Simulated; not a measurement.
## Quasi-harmonic thermodynamics of AlP (F-43m)

Aim: the lattice, expansion, heat capacity and bulk modulus of AlP as it warms.

What experiment has found for this phase:
- heat capacity C_P per formula unit 42 J/mol/K and bulk modulus 86 GPa near room temperature (given in “High-Throughput Prediction of Finite-Temperature Properties using the Quasi-Harmonic Approximation”, 2016, arXiv:1603.06924)

Main program and level: unnamed code; DFT LDA, scalar-relativistic, plane waves, PAW, in the first sound run; inputs show where later runs differ.

The database entry behind the starting cell differs from later determinations by our own check (0.1 to 0.3 % short, probably kX units), so it need not match the best structure at ambient conditions.

**1. Set-up**

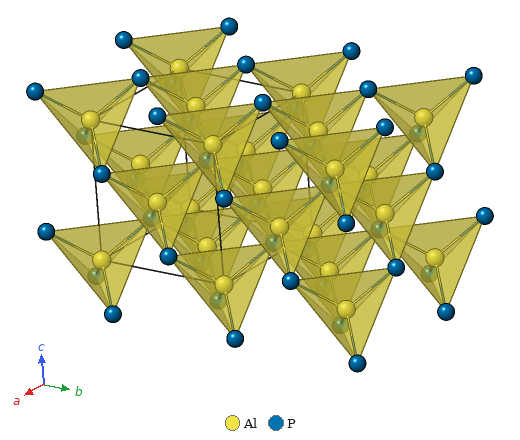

Start, viewed from a free direction; aluminium yellow, phosphorus blue. 1×2×1 cells are drawn. This picture shows the conventional cell, with its axes. Some periodic images of atoms are drawn too.

**2. Probe on a coarse mesh**

A cheap single point shows whether the cell is a metal or an insulator and how far it is from rest; that sets the k-mesh and the occupations of what follows.

The input, input.yaml:

```yaml
crystal:
  lattice:
    - [0.0, 2.7255, 2.7255]
    - [2.7255, 0.0, 2.7255]
    - [2.7255, 2.7255, 0.0]
  atoms:
    - { symbol: Al, position: [0.0, 0.0, 0.0] }
    - { symbol: P, position: [0.25, 0.25, 0.25] }
kpoints:
  mp_grid: { grid: [6, 6, 6] }
hamiltonian:
  xc: lda
scf:
  occupations: { method: gaussian, width: 0.1 }
output:
  forces: true
  stress: true
  eigenvalues: true
```

Launch:

```bash
> dft run input.yaml --threads 4 --pin off --max-ram 16384MiB --backend cpu --events-out ev --progress --plain --runs-dir out
```

Numbers of over 12 decimals in the logs are rounded to 6 here.

Log:

```text
Engine: dft, aarch64-unknown-linux-gnu
Pseudopotentials: kind: paw
Pseudopotential: Al, paw, valence charge 3, recommended cutoff 420 eV (normal), Al.paw
Pseudopotential: P, paw, valence charge 5, recommended cutoff 420 eV (normal), P.paw
Functional definition: SPW92
  exchange = slater_x
  correlation = pw_c
Crystal: 2 atoms, lattice volume = 40.492 Å³
Basis set: ecut = 420 eV, 749 PW (Γ)
Bands: 8, of which v1, the nominal top of the filled ones, is band 4 counted from 1 (3 counted from 0)
Symmetry: 24 space group operations
Space group: F-43m (ITA 216), of the structure as read, at distance tolerance 3.4e-5 Å
k-points: 16 of 216 (time reversal used)
Non-local potential: Al, projectors of the file, l = 0: 2, l = 1: 2, l = 2: 1
Non-local potential: P, projectors of the file, l = 0: 2, l = 1: 2, l = 2: 2
PAW form: soft (Blöchl's): semilocal exchange-correlation on the pseudo side does not see the compensation charge
PAW frozen core: Al, regenerated for the run's functional, and the local potential with it (the file was generated under x = pbe(κ = 0.804, μ = 0.219515), c = pbe(β = 0.066725))
PAW frozen core: P, regenerated for the run's functional, and the local potential with it (the file was generated under x = pbe(κ = 0.804, μ = 0.219515), c = pbe(β = 0.066725))
PAW one-centre angular grid: Al, 110 points (default); XC on 64 Gauss nodes
PAW one-centre angular grid: P, 110 points (default); XC on 64 Gauss nodes
Initial density: superposition of atomic densities (neutral atoms: chi_scale 0, normalization atom), corrected by the library's trained network
Initial wavefunctions: pseudopotential atomic-orbital guess
Functional: x = slater, c = lda
SCF iter   1: F=—  HF=-1240.033910 eV  |F-HF|=—  |Δ(HF+E_count)|=         —  Δρ=4.15e-3  dr2=6.71e-3  ethr=1.77e-3  ⟨swp⟩=5.8  Hψ=1166  notcnv=0
preconditioner: auto → none  [insulator: Δε(μ)=1.400 eV  Ē_g=9.888 eV  σ=0.100 eV  W_gap=1.00  n_scr=8 (ndim 8)  ℏωp=16.5 eV  f_vac=0.000  D(μ)=0.00/eV (n_scr^D=0)  ε∞_Penn≈3.8]
SCF iter   2: F=—  HF=-1240.032026 eV  |F-HF|=—  |Δ(HF+E_count)|=   1.88e-3  Δρ=1.88e-3  dr2=8.68e-4  ethr=8.38e-5  ⟨swp⟩=1.8  Hψ=287  notcnv=0
SCF iter   3: F=—  HF=-1240.031836 eV  |F-HF|=—  |Δ(HF+E_count)|=   1.90e-4  Δρ=4.40e-4  dr2=7.21e-5  ethr=1.09e-5  ⟨swp⟩=2.1  Hψ=178  notcnv=0
SCF iter   4: F=—  HF=-1240.031825 eV  |F-HF|=—  |Δ(HF+E_count)|=   1.10e-5  Δρ=3.24e-5  dr2=4.34e-7  ethr=9.01e-7  ⟨swp⟩=2.1  Hψ=181  notcnv=0
iter 5 did not close the SCF: its close was put off for the readings that it lacked (scf_convergence_deferred on its scf_iter line)
SCF iter   5: F=-1240.031824 eV  HF=-1240.031825 eV  |F-HF|=1.75e-8  |Δ(HF+E_count)|=   1.10e-7  Δρ=7.62e-6  dr2=2.77e-8  ethr=5.42e-9  ⟨swp⟩=2.2  Hψ=205  notcnv=0
SCF iter   6: F=-1240.031824 eV  HF=-1240.031824 eV  |F-HF|=2.61e-11  |Δ(HF+E_count)|=   9.52e-9  Δρ=5.40e-7  dr2=1.35e-10  ethr=3.46e-10  ⟨swp⟩=4.1  Hψ=774  notcnv=0
SCF 1 converged in 6 iterations: F = -1240.031824 eV  dr2 = 1.35e-10
  greatest PAW one-centre occupation: 0.777 electrons in one spin orbital (limit 2), on the P atom at site 1 (counted from 0), in its partial waves of l = 0
SCF converged after 6 iterations
Free energy (F): -1240.031824 eV
Harris-Foulkes:  -1240.031824 eV  (|F-HF|=2.61e-11)
Internal energy: -1240.031824 eV  (E = F + TS)
E sigma→0 (E₀):  -1240.031824 eV
Fermi energy:    5.634988 eV
--- Per-component energies (eV) ---
  E_band       = 3.568623
  E_kinetic    = 94.264224
  E_local      = -83.805415  (includes V_loc(G=0)·N_el)
  E_nonlocal   = 46.643615
  E_hartree    = 24.728002
  E_xc         = -100.799199
  E_vxc        = -90.523575  (∫ρ·V_xc dr)
  E_paw        = -983.562204  (= ΣΔE_a)
  E_vpaw       = -12.466301  (= ΣTr[D̂ρ^β])
  E_aug_tail   = -0.000001  (compensation charges beyond the density's cutoff)
  E_ewald      = -237.673915
  E_core_change = 0.173068  (= ΣΔE_core)
  E_smearing   = -0.000000  (= −TS)
  E_closure    = 0.000000  (closes the sum)
  Σ components = -1240.031824   (vs F -1240.031824, Δ=0.00e0)
--- Forces (eV/Å), atoms counted from 1 ---
  atom   1  Al     0.00000000    -0.00000000    -0.00000000
  atom   2  P     -0.00000000     0.00000000    -0.00000000
  max |Σ_I F_I| component: 3.24e-17 eV/Å
--- Stress (GPa, compression-positive) ---
       -0.794595      -0.000000      -0.000000
        0.000000      -0.794595       0.000000
       -0.000000       0.000000      -0.794595
  P = ⅓ Tr σ = -0.7946 GPa (-7.946 kbar)
--- Band table (eV; the first three rows and the last of 16) ---
  k-point 0: bands = ["-6.6193", "4.9184", "4.9184", "4.9184", "8.0648", "9.3970", "9.3970", "9.3970"]
  k-point 1: bands = ["-6.3130", "3.0133", "4.6729", "4.6729", "8.4177", "9.8320", "9.8320", "10.4660"]
  k-point 2: bands = ["-5.5127", "0.5253", "4.2992", "4.2992", "7.8374", "9.8777", "9.8777", "12.6987"]
  k-point 15: bands = ["-4.1998", "-0.1799", "1.9607", "2.2044", "8.1180", "9.1162", "12.4594", "12.8122"]
```

The job ended after 0.28 s (4 threads of Arm Neoverse V2, shared host; peak memory 0.26 GiB).

In the SCF lines HF is the Harris–Foulkes energy and dr2 the Hartree energy of the density residual, in eV; the loop may stop once dr2 is under the threshold and the program's other checks hold. Hψ counts applications of the Hamiltonian.

Numbers from this step:

* pressure: -0.7946 GPa
* gap on the k-mesh: 1.433 eV
* volume per atom: 20.25 Å³

The start is under -0.79 GPa at this level and looks like an insulator or semiconductor on this mesh.

**3. Finding the static equilibrium**

The vibrations must be taken about the equilibrium of this functional, not about the starting cell, so the structure is relaxed.

input.yaml, the sections that differ from step 2:

```yaml
kpoints:
  mp_grid: { grid: [8, 8, 8] }
scf:
  occupations: { method: gaussian, width: 0.02 }
output:
  forces: true
  stress: true
  eigenvalues: true
  write_density: true
  write_potential: true
  elf: true
  volumetric_format: npy
relax:
  adjacent_minimum: "off"
  f_tol: 0.005
  max_steps: 80
  cell: { stress_tol: 0.05 }
# crystal, hamiltonian: as in step 2
```

Log:

```text
[...]
Crystal: 2 atoms, lattice volume = 40.492 Å³
Basis set: ecut = 420 eV, 749 PW (Γ)
Bands: 8, of which v1, the nominal top of the filled ones, is band 4 counted from 1 (3 counted from 0)
Symmetry: 24 space group operations
[...]
k-points: 29 of 512 (time reversal used)
[...]
SCF iter   1: F=—  HF=-1240.042711 eV  |F-HF|=—  |Δ(HF+E_count)|=         —  Δρ=4.31e-3  dr2=7.57e-3  ethr=1.77e-3  ⟨swp⟩=6.5  Hψ=2264  notcnv=0
[...]
SCF iter   6: F=-1240.040365 eV  HF=-1240.040365 eV  |F-HF|=8.23e-11  |Δ(HF+E_count)|=   3.82e-9  Δρ=5.37e-7  dr2=1.93e-10  ethr=1.89e-10  ⟨swp⟩=6.9  Hψ=1684  notcnv=0
SCF 1 converged in 6 iterations: F = -1240.040365 eV  dr2 = 1.93e-10
[...]
relax step   1: F+E_penalty+E_count = -1240.04036493 eV  Δ(F+E_penalty+E_count) = +0.000e0 eV  max|allowed force component| = 2.035e-16 eV/Å  Δτ_max = 0.0000 Å  P = -0.831 GPa  Ω = 40.492 Å³  (6 SCF iters, dr2 threshold 1.00e-7 eV, accepted)
Crystal: 2 atoms, lattice volume = 40.212 Å³
[...]
iter 1 solved again at ethr=1.47e-6 eV; its pass at ethr=3.10e-3 eV (dr2=1.17e-4 eV) is discarded
[...]
SCF iter   4: F=-1240.041365 eV  HF=-1240.041365 eV  |F-HF|=8.48e-9  |Δ(HF+E_count)|=   2.99e-7  Δρ=8.08e-6  dr2=1.95e-8  ethr=2.50e-9  ⟨swp⟩=10.6  Hψ=1745  notcnv=0
SCF 2 converged in 4 iterations: F = -1240.041365 eV  dr2 = 1.95e-8
relax step   2: F+E_penalty+E_count = -1240.04136473 eV  Δ(F+E_penalty+E_count) = -9.998e-4 eV  max|allowed force component| = 3.238e-17 eV/Å  Δτ_max = 0.0000 Å  P = -0.218 GPa  Ω = 40.212 Å³  energy of the carried Pulay correction = +8.016e-5 eV  (4 SCF iters, dr2 threshold 2.00e-7 eV, accepted)
Crystal: 2 atoms, lattice volume = 40.113 Å³
[...]
SCF iter   3: F=-1240.041459 eV  HF=-1240.041459 eV  |F-HF|=5.59e-8  |Δ(HF+E_count)|=   4.96e-7  Δρ=1.43e-5  dr2=9.86e-8  ethr=1.48e-9  ⟨swp⟩=10.9  Hψ=1807  notcnv=0
SCF 3 converged in 3 iterations: F = -1240.041459 eV  dr2 = 9.86e-8
relax step   3: F+E_penalty+E_count = -1240.04145917 eV  Δ(F+E_penalty+E_count) = -9.443e-5 eV  max|allowed force component| = 6.245e-17 eV/Å  Δτ_max = 0.0000 Å  P = +0.002 GPa  Ω = 40.113 Å³  energy of the carried Pulay correction = +1.085e-4 eV  (3 SCF iters, dr2 threshold 1.19e-7 eV, accepted)
[...]
SCF iter   4: F=-1240.041342 eV  HF=-1240.041342 eV  |F-HF|=1.14e-12  |Δ(HF+E_count)|=  5.00e-10  Δρ=2.09e-7  dr2=1.08e-11  ethr=1.00e-12  ⟨swp⟩=5.7  Hψ=1425  notcnv=0
SCF 4 converged in 4 iterations: F = -1240.041342 eV  dr2 = 1.08e-11
relax step   4: F+E_penalty+E_count = -1240.04134191 eV  Δ(F+E_penalty+E_count) = +1.173e-4 eV  max|allowed force component| = 5.782e-17 eV/Å  Δτ_max = 0.0000 Å  P = -0.001 GPa  Ω = 40.113 Å³  stress off target by 1.03e-3 GPa  SCF on the basis re-selected at this cell (its energy is not comparable with the rows above)  (4 SCF iters)
basis re-selected at this cell: Δ(F+E_penalty+E_count) = +1.173e-4 eV, ΔP = -0.003 GPa vs the last step (what re-selecting the basis moved, of the pressure what is left beyond the Pulay correction that the steps carried, after the strain that the cell walked since its last selection, with what the two solves' SCF thresholds leave and, on support functions, any second-order correction that the steps lacked; it is no m [...]
SCF converged after 4 iterations
Free energy (F): -1240.041342 eV
[...]
Internal energy: -1240.041342 eV  (E = F + TS)
E sigma→0 (E₀):  -1240.041342 eV
Fermi energy:    5.714211 eV
[...]
--- Stress (GPa, compression-positive) ---
       -0.001025      -0.000000       0.000000
       -0.000000      -0.001025       0.000000
        0.000000       0.000000      -0.001025
  P = ⅓ Tr σ = -0.0010 GPa (-0.010 kbar)
--- Band table (eV; the first three rows and the last of 29) ---
[...]
--- Relaxed structure (3 steps of the walk, 3 accepted, 1 SCFs on fresh bases) ---
  F+E_penalty+E_count = -1240.04134191 eV   max|allowed force component| = 5.782e-17 eV/Å   (the final SCF, on the basis selected at the relaxed cell)
  cell:  # Å, volume = 40.1133 Å³
    - [0, 2.716978, 2.716978]
    - [2.716978, 0, 2.716978]
    - [2.716978, 2.716978, 0]
  atoms:
    - { symbol: Al, position: [0, 0, 0] }
    - { symbol: P, position: [0.25, 0.25, 0.25] }
```

It took 1.4 s on 4 threads; peak memory 0.31 GiB.

The steps of the relaxation:

```csv
step,energy less that of the first step (eV),largest force component (eV/Å),pressure (GPa),volume (Å³)
1,0.0000,0.0000,-0.83,40.49
2,-0.0010,0.0000,-0.22,40.21
3,-0.0011,0.0000,0.00,40.11
4*,-0.0010,0.0000,0.00,40.11
```

Relaxation steps marked * repeat the geometry before them on a plane-wave basis chosen anew for their cell, so energy and pressure can jump there.

The run keeps the 24 symmetry operations that it works with, so distortions that break them were not tested.

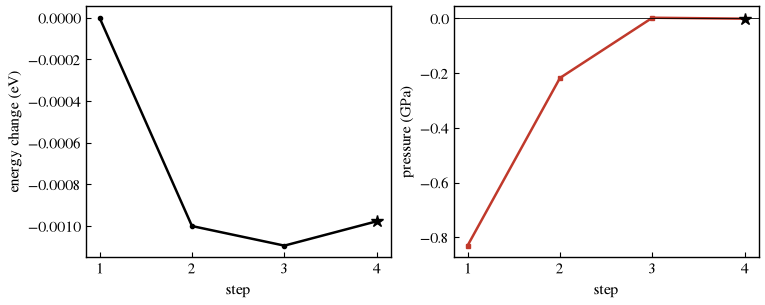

Energy and pressure along the relaxation. Stars mark steps on a basis chosen anew.

| conventional cell, symmetrised | before | after | change |
| --- | --- | --- | --- |
| a (Å) | 5.451 | 5.434 | -0.3 % |
| b (Å) | 5.451 | 5.434 | -0.3 % |
| c (Å) | 5.451 | 5.434 | -0.3 % |
| volume (Å³/atom) | 20.25 | 20.06 | -0.9 % |

Final coordinates:

```cif
data_structure
_symmetry_space_group_name_H-M 'P 1'
_symmetry_Int_Tables_number 1
_cell_length_a 3.8424
_cell_length_b 3.8424
_cell_length_c 3.8424
_cell_angle_alpha 60.000
_cell_angle_beta 60.000
_cell_angle_gamma 60.000
_cell_volume 40.11
loop_
_atom_site_label
_atom_site_type_symbol
_atom_site_fract_x
_atom_site_fract_y
_atom_site_fract_z
_atom_site_occupancy
Al1 Al 0.00000 0.00000 0.00000 1
P2 P 0.25000 0.25000 0.25000 1
```

Numbers from this step:

* pressure: -0.001025 GPa
* gap on the k-mesh: 1.419 eV
* volume per atom: 20.06 Å³

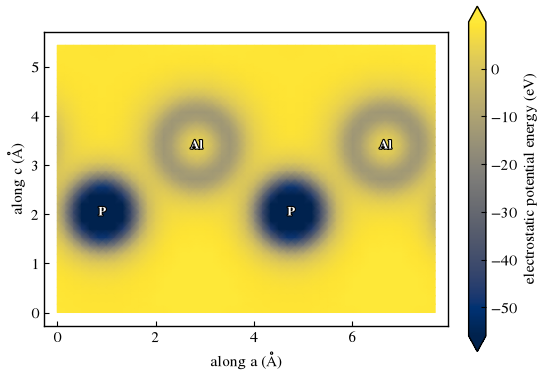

Electrostatic potential energy in the ac plane of a cell with a along [110], b along [-110] and c along [001] of the cube at fractional y = 0.000, with atoms of Al and P within 0.2 Å of it. With pseudopotentials it is smooth inside the atoms' cores, unlike the true potential. The map starts off the cell's origin, so that atoms lie inside it.

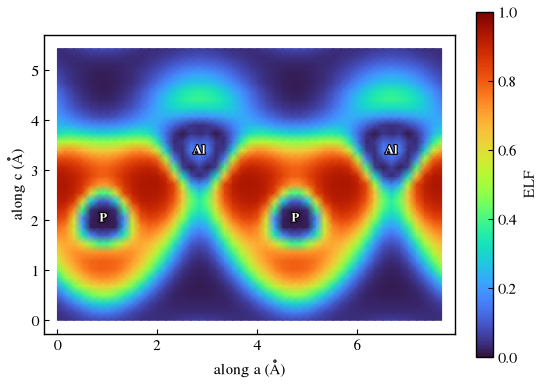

ELF in the ac plane of a cell with a along [110], b along [-110] and c along [001] of the cube at fractional y = 0.000, with atoms of Al and P within 0.2 Å of it. It is the smooth field of the valence electrons, not physical close to the nuclei. The map starts off the cell's origin, so that atoms lie inside it.

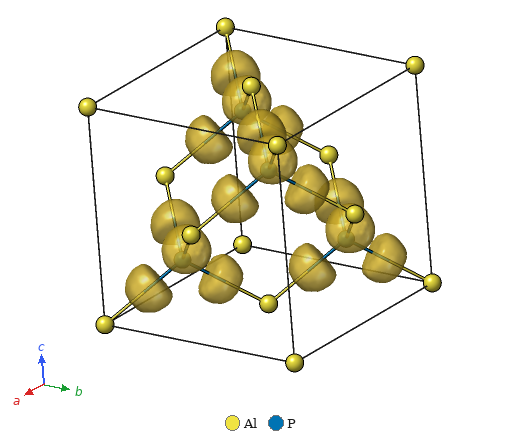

Surface of ELF = 0.85. Bonds to atoms that aren't drawn are left out.

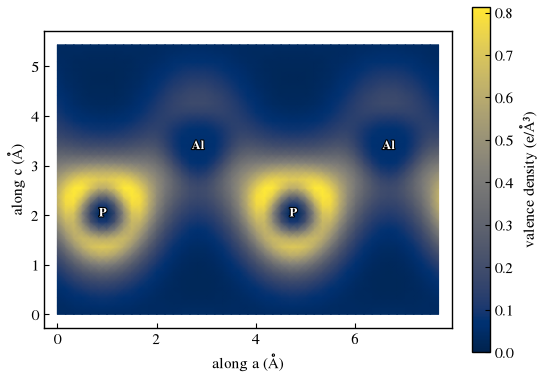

Valence density in the ac plane of a cell with a along [110], b along [-110] and c along [001] of the cube at fractional y = 0.000, with atoms of Al and P within 0.2 Å of it. It is the smooth field of the valence electrons, not physical close to the nuclei. The map starts off the cell's origin, so that atoms lie inside it.

The relaxation ends with a pressure of 0.00 GPa.

**4. Relaxing to small residual forces and stress**

The relaxation is repeated with tighter thresholds on force and stress, since phonons are sensitive to what is left; a change of mesh or smearing in the input moves the cell too.

The input, input.yaml:

```yaml
crystal:
  lattice:
    - [0.0, 2.7169780655, 2.7169780655]
    - [2.7169780655, 0.0, 2.7169780655]
    - [2.7169780655, 2.7169780655, 0.0]
  atoms:
    - { symbol: Al, position: [0.0, 0.0, 0.0] }
    - { symbol: P, position: [0.25, 0.25, 0.25] }
kpoints:
  mp_grid: { grid: [8, 8, 8] }
hamiltonian:
  xc: lda
scf:
  occupations: { method: fixed }
output:
  forces: true
  stress: true
  eigenvalues: true
relax:
  adjacent_minimum: "off"
  f_tol: 0.001
  max_steps: 60
  cell: { stress_tol: 0.01 }
```

Log:

```text
[...]
Crystal: 2 atoms, lattice volume = 40.113 Å³
Basis set: ecut = 420 eV, 749 PW (Γ)
Bands: 8, of which v1, the nominal top of the filled ones, is band 4 counted from 1 (3 counted from 0)
Symmetry: 24 space group operations
[...]
k-points: 29 of 512 (time reversal used)
[...]
P = ⅓ Tr σ = -0.0010 GPa (-0.010 kbar)
--- Band table (eV; the first three rows and the last of 29) ---
[...]
--- Relaxed structure (1 steps of the walk, 1 accepted, 1 SCFs on fresh bases) ---
[...]
cell:  # Å, volume = 40.1133 Å³
    - [0.0, 2.7169780655, 2.7169780655]
    - [2.7169780655, 0.0, 2.7169780655]
    - [2.7169780655, 2.7169780655, 0.0]
  atoms:
    - { symbol: Al, position: [0.0, 0.0, 0.0] }
    - { symbol: P, position: [0.25, 0.25, 0.25] }
[key lines of the parts left out:]
SCF converged after 4 iterations
Free energy (F): -1240.041342 eV
Fermi energy:    5.004473 eV
```

The job ended after 0.74 s (4 threads; peak memory 0.29 GiB; 2.4 s of CPU time).

Little changed from the start: no atom moved by 0.005 Å and no cell edge by 0.1 %.

Numbers from this step:

- pressure: -0.001030 GPa

The residual pressure is -0.0010 GPa, small enough for phonons.

[end of part 1 of 4]

[Logs are printed without paths, hosts, clocks, repeated set-up lines and the standing remarks that a program may print on its own settings, such as how far it seeks lower states.]

[Hosts, paths, dates, database ids (printed as entryN), source tags and the programs' standing remarks are cut or masked in the printed files.]

[A step with changed settings may run another functional than the one named; its input shows which.]
